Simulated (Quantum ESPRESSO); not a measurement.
# Phonon dispersion of SrO

SrO, cubic, space group Fm3̄m (No. 225), a = 5.061 Å. The phonons were computed with LDA in Quantum ESPRESSO from force constants that density-functional perturbation theory gave on 4 × 4 × 4 wavevectors, at the computed lattice constants. The density of states is smoothed a little.

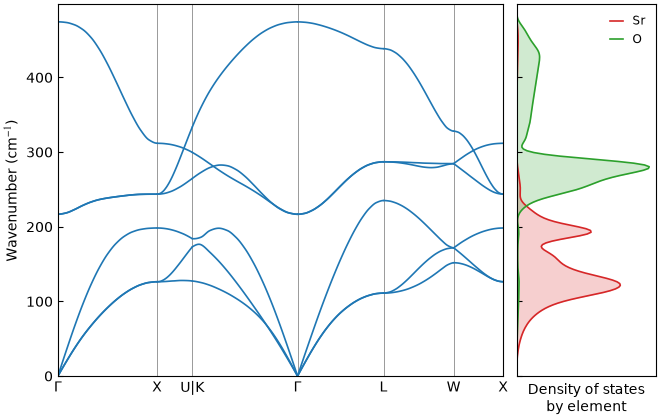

With two atoms in the primitive cell there are six branches, three of them acoustic. The highest frequency on these lines is 474 cm⁻¹, at Γ. In the lowest 30 % of the frequency range Sr has 97 % of the density of states, in the highest quarter O has 95 %. The slopes of the acoustic branches next to Γ give speeds of sound towards X of 3.5 km/s for the two transverse waves and 6.1 km/s for the longitudinal one.

Measured cost of this study's runs, whether or not they are used above (LDA, SrO, 2 atoms, k-mesh 8×8×8, cutoff 84 Ry), on shared hosts:

| program | run | q-mesh | hardware | wall time |
| --- | --- | --- | --- | --- |
| Quantum ESPRESSO's pw.x | SCF | – | 4 MPI ranks of Intel Xeon Platinum 8488C (Sapphire Rapids) | 5.2 s |
| Quantum ESPRESSO's ph.x | phonons by linear response | 4×4×4 | 4 MPI ranks of Intel Xeon Platinum 8488C (Sapphire Rapids) | 23 min |
| Quantum ESPRESSO's matdyn.x | phonon dispersion | 4×4×4 | 1 thread of Intel Xeon Platinum 8488C (Sapphire Rapids) | 0.67 s |

Each time is that of one step. Some steps read the files of earlier runs, which need not all be listed here.

[This study's Quantum ESPRESSO runs used version 7.5.]
